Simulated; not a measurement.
## AlP (F-43m): energy less the reference against strain, fitted and tested on a withheld row

The database entry behind the starting cell differs from later determinations by our own check (0.1 to 0.3 % short, probably kX units), so it need not match the best structure at ambient conditions.

System: AlP (F-43m), 1 Al and 1 P in the cell. From the study “AlP (F-43m) under uniaxial strain along [110]”.

Method: DFT LDA, scalar-relativistic, plane waves, PAW; PAW set soft_1. Settings shared by all rows: cutoff 420 eV. The PAW files were made for PBE; the program adapts parts of them to the functional of the run, but their partial waves stay those of PBE, an approximation that was not tested in this session. Only the zone centre was solved, so an instability at another wavevector cannot show here.

Stress is positive in compression; energies are extrapolated to zero smearing, and E0 is that at rest; the edges not held and the atoms are relaxed in each cell.

Computed values, one withheld:

| strain (%) | energy less the reference (meV/atom) |
| --- | --- |
| -4 | 13.52 |
| -3 | 7.47 |
| -2 | 3.27 |
| -1 | ? |
| 0 | 0.00 |
| 1 | 0.78 |
| 2 | 3.06 |
| 3 | 6.77 |
| 4 | 11.83 |

Q: Choose a law, fit it, and give the withheld energy less the reference (strain = -1 %).

**Law.** Counted from rest, the energy starts with the square of the strain, and a cubic term holds the first anharmonic part. In symbols, E = c2 x² + c3 x³, x in %, with energy less the reference in meV/atom.

**Fit.** Least squares on 7 rows gives c2 = 0.7919 and c3 = -0.013166.

| strain (%) | computed | fit | computed − fit |
| --- | --- | --- | --- |
| -4 | 13.52 | 13.513 | 0.007 |
| -3 | 7.47 | 7.483 | -0.013 |
| -2 | 3.27 | 3.273 | -0.003 |
| 1 | 0.78 | 0.779 | 0.001 |
| 2 | 3.06 | 3.062 | -0.002 |
| 3 | 6.77 | 6.772 | -0.002 |
| 4 | 11.83 | 11.828 | 0.002 |

The cubic term is negative, so stretching costs less than compression of the same size.

**Prediction.** At strain = -1 % the law predicts 0.805 meV/atom. The computed value is 0.80 meV/atom, within one unit of its last digit of the prediction. The row lies between fitted rows, so this is an interpolation. The miss is of the size of the rounding of the printed values.

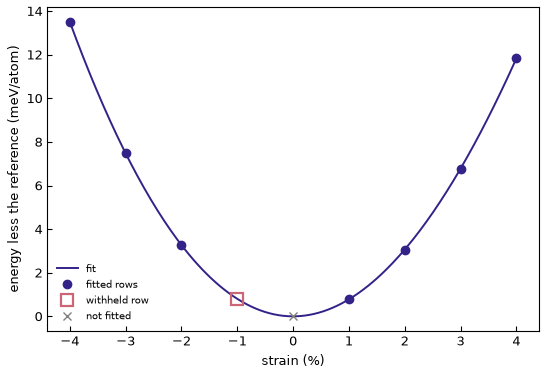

The rows, the fitted law and the withheld row.

Wall times in the study that this comes from, which may hold more runs than are used here (LDA, AlP, 2 atoms, cutoff 420 eV), all on 4 threads of Arm Neoverse V2, shared host:

| run | k-mesh | runs | wall time |
| --- | --- | --- | --- |
| cell relaxation | 8×8×8 | 1 | 1.4 s |
| cell relaxation | 12×12×12 | 9 | 1.8 to 12 s each |
| DFPT phonons | 12×12×12 | 9 | 13 to 16 s each |

[Hosts, paths, dates, database ids (printed as entryN), source tags and the programs' standing remarks are cut or masked in the printed files.]
